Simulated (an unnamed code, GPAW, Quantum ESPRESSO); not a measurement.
# The valence band of TlCl as photoemission sees it, part 5 of 7

What would valence photoemission of TlCl look like, and what sets its shape?

unnamed code, Quantum ESPRESSO 7.5 and GPAW 26.7.0; DFT, PBE, plane-wave PAW, default files, scalar-relativistic (the session's first sound run).

So far, pressure (GPa): step 2 (the base run, PBE) 1.29; step 3 (with spin–orbit coupling, PBE spin-orbit) 1.11; step 4 (with PBEsol) -1.35; step 5 (a coarser DOS mesh, PBE) 1.29; step 6 (the same cell in Quantum ESPRESSO) 0.429.

The database entry behind the starting cell differs from later determinations by our own check (0.1 to 0.3 % short, probably kX units), so it need not match the best structure at ambient conditions.

## (8) Projected DOS and spectra

Level of this step: DFT, PBE, plane waves, ultrasoft GBRV pseudopotentials, scalar-relativistic (Quantum ESPRESSO).

projwfc.x splits the states by atom and shell, which the spectra need, since each shell has its own cross section.

The input, projwfc.in:

```
&projwfc
  prefix = 'pes'
  outdir = './tmp'
  filpdos = 'pes'
  ngauss = 0
  degauss = 0.00735
  DeltaE = 0.05
  Emin = -21.09
  Emax = 18.91
/
```

On the command line:

```sh
$ OMP_NUM_THREADS=1 mpirun -n 4 projwfc.x -nk 4 -in projwfc.in > projwfc.out
```

Output:

```text
[banner, memory and clock lines left out]
Program PROJWFC v.7.5 starts

          URL

     ./tmp/pes.save/

     IMPORTANT: XC functional enforced from input :
     Exchange-correlation= PBE
                           (   1   4   3   4   0   0   0)
     Any further DFT definition will be discarded
     Please, verify this is what you really want

     G-vector sticks info

     Check: negative core charge=   -0.000007

     negative rho (up, down):  6.769E-02 0.000E+00

     Gaussian broadening (read from input): ngauss,degauss=   0    0.007350

     Calling projwave ....

  Problem Sizes
  natomwfc =           13
  nbnd     =           18
  nkstot   =           84
  npwx     =         1647
  nkb      =           36

     Atomic states used for projection
     (read from pseudopotential files):

     state #   1: atom   1 (Tl ), wfc  1 (l=2 m= 1)
     state #   2: atom   1 (Tl ), wfc  1 (l=2 m= 2)
     state #   3: atom   1 (Tl ), wfc  1 (l=2 m= 3)
     state #   4: atom   1 (Tl ), wfc  1 (l=2 m= 4)
     state #   5: atom   1 (Tl ), wfc  1 (l=2 m= 5)
     state #   6: atom   1 (Tl ), wfc  2 (l=0 m= 1)
     state #   7: atom   1 (Tl ), wfc  3 (l=1 m= 1)
     state #   8: atom   1 (Tl ), wfc  3 (l=1 m= 2)
     state #   9: atom   1 (Tl ), wfc  3 (l=1 m= 3)
     state #  10: atom   2 (Cl ), wfc  1 (l=0 m= 1)
     state #  11: atom   2 (Cl ), wfc  2 (l=1 m= 1)
     state #  12: atom   2 (Cl ), wfc  2 (l=1 m= 2)
     state #  13: atom   2 (Cl ), wfc  2 (l=1 m= 3)

 k =   0.0000000000  0.0000000000  0.0000000000
==== e(   1) =    -8.39947 eV ====
     psi = 0.910*[#  10]+0.089*[#   6]
    |psi|^2 = 1.000
==== e(   2) =    -4.55634 eV ====
     psi = 0.500*[#   1]+0.500*[#   4]
    |psi|^2 = 1.000
==== e(   3) =    -4.55634 eV ====
     psi = 0.500*[#   1]+0.500*[#   4]
    |psi|^2 = 1.000
==== e(   4) =    -4.31145 eV ====
     psi = 0.333*[#   2]+0.333*[#   3]+0.333*[#   5]
    |psi|^2 = 1.000
==== e(   5) =    -4.31145 eV ====
     psi = 0.333*[#   2]+0.333*[#   3]+0.333*[#   5]
    |psi|^2 = 1.000
==== e(   6) =    -4.31145 eV ====
     psi = 0.333*[#   2]+0.333*[#   3]+0.333*[#   5]
    |psi|^2 = 1.000
==== e(   7) =     0.81993 eV ====
     psi = 0.910*[#   6]+0.089*[#  10]
    |psi|^2 = 0.999
==== e(   8) =     3.85449 eV ====
     psi = 0.310*[#  11]+0.310*[#  12]+0.310*[#  13]+0.023*[#   7]+0.023*[#   8]
          +0.023*[#   9]
    |psi|^2 = 0.999
==== e(   9) =     3.85449 eV ====
     psi = 0.310*[#  11]+0.310*[#  12]+0.310*[#  13]+0.023*[#   7]+0.023*[#   8]
          +0.023*[#   9]
    |psi|^2 = 0.999
==== e(  10) =     3.85449 eV ====
     psi = 0.310*[#  11]+0.310*[#  12]+0.310*[#  13]+0.023*[#   7]+0.023*[#   8]
          +0.023*[#   9]
    |psi|^2 = 0.999
==== e(  11) =    13.19693 eV ====

    |psi|^2 = 0.000
==== e(  12) =    13.19693 eV ====

    |psi|^2 = 0.000
==== e(  13) =    13.19832 eV ====
     psi = 0.309*[#   7]+0.309*[#   8]+0.309*[#   9]+0.023*[#  11]+0.023*[#  12]
          +0.023*[#  13]
    |psi|^2 = 0.995
==== e(  14) =    13.19832 eV ====
     psi = 0.309*[#   7]+0.309*[#   8]+0.309*[#   9]+0.023*[#  11]+0.023*[#  12]
          +0.023*[#  13]
    |psi|^2 = 0.995
==== e(  15) =    13.19832 eV ====
     psi = 0.309*[#   7]+0.309*[#   8]+0.309*[#   9]+0.023*[#  11]+0.023*[#  12]
          +0.023*[#  13]
    |psi|^2 = 0.995
==== e(  16) =    17.90222 eV ====

    |psi|^2 = 0.001
[...]
k =   0.0000000000  0.0000000000  0.0833333333
[...]
psi = 0.895*[#  10]+0.075*[#   6]+0.010*[#   7]+0.010*[#   8]+0.010*[#   9]

[...]
psi = 0.500*[#   1]+0.500*[#   4]
[...]
psi = 0.500*[#   1]+0.500*[#   4]
[...]
psi = 0.333*[#   2]+0.333*[#   3]+0.333*[#   5]
[...]
psi = 0.333*[#   2]+0.333*[#   3]+0.333*[#   5]
[...]
psi = 0.333*[#   2]+0.333*[#   3]+0.333*[#   5]
[...]
psi = 0.868*[#   6]+0.085*[#  10]+0.012*[#  11]+0.012*[#  12]+0.012*[#  13]
          +0.004*[#   7]+0.004*[#   8]+0.004*[#   9]
[...]
psi = 0.311*[#  11]+0.311*[#  12]+0.311*[#  13]+0.022*[#   7]+0.022*[#   8]
          +0.022*[#   9]
[...]
psi = 0.311*[#  11]+0.311*[#  12]+0.311*[#  13]+0.022*[#   7]+0.022*[#   8]
          +0.022*[#   9]
[...]
psi = 0.298*[#  11]+0.298*[#  12]+0.298*[#  13]+0.026*[#   7]+0.026*[#   8]
          +0.026*[#   9]+0.019*[#   6]+0.005*[#  10]
[...]
psi = 0.226*[#   7]+0.226*[#   8]+0.226*[#   9]+0.030*[#   6]+0.019*[#  11]
          +0.019*[#  12]+0.019*[#  13]+0.011*[#  10]
[...]
psi = 0.308*[#   7]+0.308*[#   8]+0.308*[#   9]+0.022*[#  11]+0.022*[#  12]
          +0.022*[#  13]
[...]
psi = 0.308*[#   7]+0.308*[#   8]+0.308*[#   9]+0.022*[#  11]+0.022*[#  12]
          +0.022*[#  13]
[...]
psi = 0.065*[#   7]+0.065*[#   8]+0.065*[#   9]+0.008*[#   6]+0.004*[#  11]
          +0.004*[#  12]+0.004*[#  13]+0.003*[#  10]
[...]
psi = 0.002*[#   7]+0.002*[#   8]+0.002*[#   9]
[...]
psi = 0.002*[#   7]+0.002*[#   8]+0.002*[#   9]
[...]
psi = 0.002*[#   7]+0.002*[#   8]+0.002*[#   9]
[...]
k =   0.0000000000  0.0000000000  0.1666666667
[...]
psi = 0.868*[#  10]+0.048*[#   6]+0.028*[#   7]+0.028*[#   8]+0.028*[#   9]

[...]
psi = 0.500*[#   1]+0.500*[#   4]
[...]
psi = 0.499*[#   1]+0.499*[#   4]
[...]
psi = 0.333*[#   2]+0.333*[#   3]+0.333*[#   5]
[...]
psi = 0.333*[#   2]+0.333*[#   3]+0.333*[#   5]
[...]
psi = 0.333*[#   2]+0.333*[#   3]+0.333*[#   5]
[...]
+0.008*[#   7]+0.008*[#   8]+0.008*[#   9]
[...]
+0.018*[#   9]
[...]
+0.018*[#   9]
[...]
+0.035*[#   8]+0.035*[#   9]+0.016*[#  10]
[...]
+0.023*[#  11]+0.023*[#  12]+0.023*[#  13]
[...]
+0.018*[#  13]
[...]
+0.018*[#  13]
[...]
psi = 0.004*[#   7]+0.004*[#   8]+0.004*[#   9]+0.001*[#  10]
[...]
psi = 0.006*[#   7]+0.006*[#   8]+0.006*[#   9]
[...]
psi = 0.006*[#   7]+0.006*[#   8]+0.006*[#   9]
[...]
k =   0.0000000000  0.0000000000  0.2500000000
[...]
psi = 0.500*[#   1]+0.500*[#   4]
[...]
+0.002*[#   3]+0.002*[#   5]
[...]
+0.001*[#  12]+0.001*[#  13]
[...]
+0.024*[#   8]+0.024*[#   9]+0.005*[#   1]+0.005*[#   4]
[...]
+0.038*[#   9]+0.018*[#  10]
[...]
+0.007*[#   8]+0.007*[#   9]
[...]
+0.044*[#  12]+0.044*[#  13]
[...]
+0.025*[#  13]+0.014*[#   6]
[...]
psi = 0.008*[#   7]+0.008*[#   8]+0.008*[#   9]+0.002*[#   6]
[...]
+0.034*[#   8]+0.034*[#   9]+0.027*[#  10]+0.002*[#   1]+0.002*[#   4]

[...]
+0.064*[#   9]+0.006*[#   6]+0.004*[#  10]+0.001*[#   1]+0.001*[#   4]

[...]
psi = 0.001*[#   6]
[...]
+0.001*[#   6]+0.001*[#   7]+0.001*[#   8]+0.001*[#   9]
[...]
+0.037*[#   8]+0.037*[#   9]+0.008*[#  10]+0.003*[#   1]+0.003*[#   4]

[...]
+0.039*[#   8]+0.039*[#   9]+0.004*[#   1]+0.004*[#   4]
[...]
+0.039*[#   8]+0.039*[#   9]+0.021*[#  10]+0.001*[#   1]+0.001*[#   4]

[...]
+0.043*[#   8]+0.043*[#   9]+0.008*[#  10]+0.002*[#   1]+0.002*[#   4]

[...]
+0.046*[#   8]+0.046*[#   9]+0.002*[#   1]+0.002*[#   4]
[...]
psi = 0.004*[#   6]
[...]
+0.015*[#   8]+0.015*[#   9]+0.007*[#  10]+0.005*[#   1]+0.005*[#   4]

[...]
+0.002*[#   9]+0.002*[#   2]+0.002*[#   3]+0.002*[#   5]
[...]
+0.014*[#   8]+0.014*[#   9]+0.005*[#   1]+0.005*[#   4]
[...]
psi = 0.499*[#   1]+0.499*[#   4]
[...]
psi = 0.498*[#   1]+0.498*[#   4]
[...]
psi = 0.498*[#   1]+0.498*[#   4]
[...]
psi = 0.498*[#   1]+0.498*[#   4]
[...]
+0.029*[#   8]+0.029*[#   9]+0.027*[#  10]+0.002*[#   1]+0.002*[#   4]

[...]
+0.009*[#   9]+0.001*[#   6]+0.001*[#   2]+0.001*[#   3]+0.001*[#   5]

[...]
k =   0.0833333333  0.1666666667  0.4166666667
[...]
psi = 0.499*[#   1]+0.499*[#   4]
[...]
+0.029*[#   8]+0.029*[#   9]+0.008*[#  10]+0.004*[#   1]+0.004*[#   4]

[...]
+0.003*[#   9]+0.001*[#   2]+0.001*[#   3]+0.001*[#   5]
[...]
k
[... cut ...]
[...]
k =   0.1666666667  0.1666666667  0.1666666667
[...]
psi = 0.497*[#   1]+0.497*[#   4]
[...]
psi = 0.497*[#   1]+0.497*[#   4]
[...]
k =   0.1666666667  0.1666666667  0.2500000000
[...]
+0.024*[#   9]+0.001*[#   2]+0.001*[#   3]+0.001*[#   5]
[...]
k =   0.1666666667  0.1666666667  0.3333333333
[...]
+0.001*[#   6]+0.001*[#   7]+0.001*[#   8]+0.001*[#   9]
[...]
+0.039*[#   8]+0.039*[#   9]+0.027*[#  10]+0.002*[#   1]+0.002*[#   4]

[...]
+0.013*[#   9]+0.002*[#   2]+0.002*[#   3]+0.002*[#   5]
[...]
psi = 0.007*[#   7]+0.007*[#   8]+0.007*[#   9]
[...]
k =   0.1666666667  0.1666666667  0.4166666667
[...]
+0.002*[#   6]+0.001*[#  10]
[...]
+0.001*[#  10]
[...]
+0.040*[#   8]+0.040*[#   9]+0.008*[#  10]+0.003*[#   1]+0.003*[#   4]

[...]
+0.004*[#   9]+0.002*[#   2]+0.002*[#   3]+0.002*[#   5]
[...]
+0.003*[#   8]+0.003*[#   9]
[...]
+0.004*[#  13]
[...]
psi = 0.001*[#  11]+0.001*[#  12]+0.001*[#  13]
[...]
psi = 0.007*[#   7]+0.007*[#   8]+0.007*[#   9]+0.005*[#   6]
[...]
psi = 0.002*[#   7]+0.002*[#   8]+0.002*[#   9]
[...]
psi = 0.002*[#   7]+0.002*[#   8]+0.002*[#   9]
[...]
k =   0.1666666667  0.1666666667 -0.5000000000
[...]
+0.003*[#   3]+0.003*[#   5]
[...]
psi = 0.500*[#   1]+0.500*[#   4]
[...]
+0.002*[#  13]
[...]
psi = 0.330*[#   2]+0.330*[#   3]+0.330*[#   5]+0.010*[#  10]
[...]
+0.002*[#   6]
[...]
+0.040*[#   8]+0.040*[#   9]+0.004*[#   1]+0.004*[#   4]
[...]
+0.054*[#   9]+0.022*[#  10]
[...]
+0.002*[#   5]
[...]
+0.005*[#   8]+0.005*[#   9]
[...]
+0.061*[#  12]+0.061*[#  13]
[...]
psi = 0.316*[#   7]+0.316*[#   8]+0.316*[#   9]
[...]
+0.032*[#  12]+0.032*[#  13]
[...]
psi = 0.001*[#  11]+0.001*[#  12]+0.001*[#  13]
[...]
psi = 0.002*[#   7]+0.002*[#   8]+0.002*[#   9]+0.001*[#  10]
[...]
psi = 0.007*[#   7]+0.007*[#   8]+0.007*[#   9]+0.006*[#   6]
[...]
psi = 0.001*[#   7]+0.001*[#   8]+0.001*[#   9]
[...]
k =   0.1666666667  0.2500000000  0.2500000000
[...]
+0.001*[#  11]+0.001*[#  12]+0.001*[#  13]
[...]
psi = 0.331*[#   2]+0.331*[#   3]+0.331*[#   5]+0.007*[#  10]
[...]
+0.044*[#   8]+0.044*[#   9]+0.040*[#  10]
[...]
+0.048*[#   9]
[...]
+0.022*[#   9]+0.001*[#   6]+0.001*[#   2]+0.001*[#   3]+0.001*[#   5]

[...]
psi = 0.250*[#  11]+0.250*[#  12]+0.250*[#  13]+0.247*[#   6]
[...]
+0.020*[#  11]+0.020*[#  12]+0.020*[#  13]
[...]
+0.047*[#  13]
[...]
+0.016*[#  11]+0.016*[#  12]+0.016*[#  13]
[...]
psi = 0.005*[#   6]+0.004*[#   7]+0.004*[#   8]+0.004*[#   9]
[...]
psi = 0.011*[#   7]+0.011*[#   8]+0.011*[#   9]
[...]
+0.001*[#  13]
[...]
k =   0.1666666667  0.2500000000  0.3333333333
[...]
+0.003*[#   3]+0.003*[#   5]+0.002*[#   6]
[...]
psi = 0.485*[#   1]+0.485*[#   4]+0.009*[#   2]+0.009*[#   3]+0.009*[#   5]

    |psi|^2 = 1.000
==== e(   3) =    -4.40083 eV ====
     psi = 0.322*[#   2]+0.322*[#   3]+0.322*[#   5]+0.014*[#   1]+0.014*[#   4]
          +0.002*[#  11]+0.002*[#  12]+0.002*[#  13]
    |psi|^2 = 1.000
==== e(   4) =    -4.37603 eV ====
     psi = 0.210*[#   2]+0.210*[#   3]+0.210*[#   5]+0.183*[#   1]+0.183*[#   4]

    |psi|^2 = 1.000
==== e(   5) =    -4.35853 eV ====
     psi = 0.316*[#   1]+0.316*[#   4]+0.122*[#   2]+0.122*[#   3]+0.122*[#   5]

    |psi|^2 = 1.000
==== e(   6) =    -4.33730 eV ====
     psi = 0.330*[#   2]+0.330*[#   3]+0.330*[#   5]+0.009*[#  10]
    |psi|^2 = 1.000
==== e(   7) =     0.71182 eV ====
     psi = 0.596*[#   6]+0.078*[#  11]+0.078*[#  12]+0.078*[#  13]+0.047*[#   7]
          +0.047*[#   8]+0.047*[#   9]+0.025*[#  10]
    |psi|^2 = 0.999
==== e(   8) =     3.13213 eV ====
     psi = 0.273*[#  11]+0.273*[#  12]+0.273*[#  13]+0.056*[#   7]+0.056*[#   8]
          +0.056*[#   9]+0.005*[#   6]+0.004*[#  10]
    |psi|^2 = 0.998
==== e(   9) =     3.83817 eV ====
     psi = 0.316*[#  11]+0.316*[#  12]+0.316*[#  13]+0.014*[#   7]+0.014*[#   8]
          +0.014*[#   9]+0.002*[#   2]+0.002*[#   3]+0.002*[#   5]+0.002*[#   6]

    |psi|^2 = 0.995
==== e(  10) =     4.68777 eV ====
     psi = 0.301*[#   6]+0.229*[#  11]+0.229*[#  12]+0.229*[#  13]+0.003*[#   7]
          +0.003*[#   8]+0.003*[#   9]
```

Numbers from this step:

* gap from the DOS mesh: 2.083 eV

This run's widths, added to any smearing of the DOS itself: Gaussian 0.45 eV, Lorentzian 0.1 eV. Intensity against binding energy, zero at the valence-band maximum; values in % of the maximum within 13 eV:

| binding energy (eV) | 21.2 eV | 100 eV | 1253.6 eV | 1486.7 eV | 8047.8 eV |
| --- | --- | --- | --- | --- | --- |
| 0 | 6.82 | 0.665 | 0.280 | 0.233 | 0.275 |
| 2 | 67.7 | 6.40 | 2.28 | 1.83 | 1.23 |
| 4 | 6.54 | 0.647 | 0.584 | 0.546 | 1.29 |
| 6 | 0.426 | 0.118 | 0.108 | 0.105 | 0.142 |
| 8 | 0.0938 | 0.358 | 0.354 | 0.353 | 0.356 |
| 10 | - | 60.8 | 60.8 | 60.8 | 60.8 |
| 12 | - | 0.264 | 0.264 | 0.259 | 0.259 |
| 14 | - | 1.35 | 1.41 | 1.28 | 1.29 |

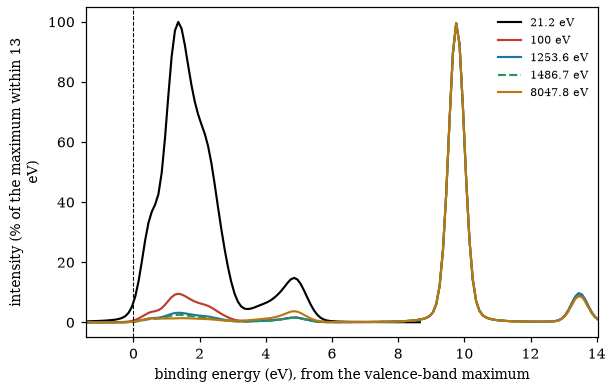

Intensity against binding energy.

Maxima picked by a test of local sharpness, so broad peaks and shoulders can be missing; peaks within 0.45 eV of a curve's cut are left out. Valence peaks, by row:

| photon energy (eV) | binding energy (eV) | height (% of the maximum within 13 eV) | main shell | its share (%) |
| --- | --- | --- | --- | --- |
| 21.2 | 4.878 | 14.84 | Cl 3p | 80.98 |
| 21.2 | 1.378 | 100 | Cl 3p | 98.62 |
| 100 | 13.48 | 9.487 | Cl 3s | 96.74 |
| 100 | 9.778 | 100 | Tl 5d | 99.78 |
| 100 | 1.378 | 9.538 | Cl 3p | 98.14 |
| 1254 | 13.48 | 9.871 | Cl 3s | 96.06 |
| 1254 | 9.778 | 100 | Tl 5d | 99.84 |
| 1487 | 13.48 | 8.941 | Cl 3s | 95.62 |
| 1487 | 9.778 | 100 | Tl 5d | 99.86 |
| 8048 | 13.48 | 8.919 | Cl 3s | 92.96 |
| 8048 | 9.778 | 100 | Tl 5d | 99.85 |

Spectra as before, but with a recipe of its own (widths, and in some runs the light), which changes peak heights and what is resolved: Gaussian 0.45 eV, Lorentzian 0.1 eV plus 0 times the binding energy, linear light, analyser at 10°, Fermi edge at 300 K; some photon energies differ too.

[end of part 5 of 7]

[Logs are printed without paths, hosts, clocks, repeated set-up lines and the standing remarks that a program may print on its own settings, such as how far it seeks lower states.]

[Hosts, paths, dates, database ids (printed as entryN), source tags and the programs' standing remarks are cut or masked in the printed files.]

[Maps of the electrostatic potential energy from the unnamed code leave out the sawtooth potential of an applied field or a dipole correction, so their vacuum need not be flat; work functions include it.]

[Peak lists hold at most the 14 tallest peaks of each spectrum; further lines can be left out.]
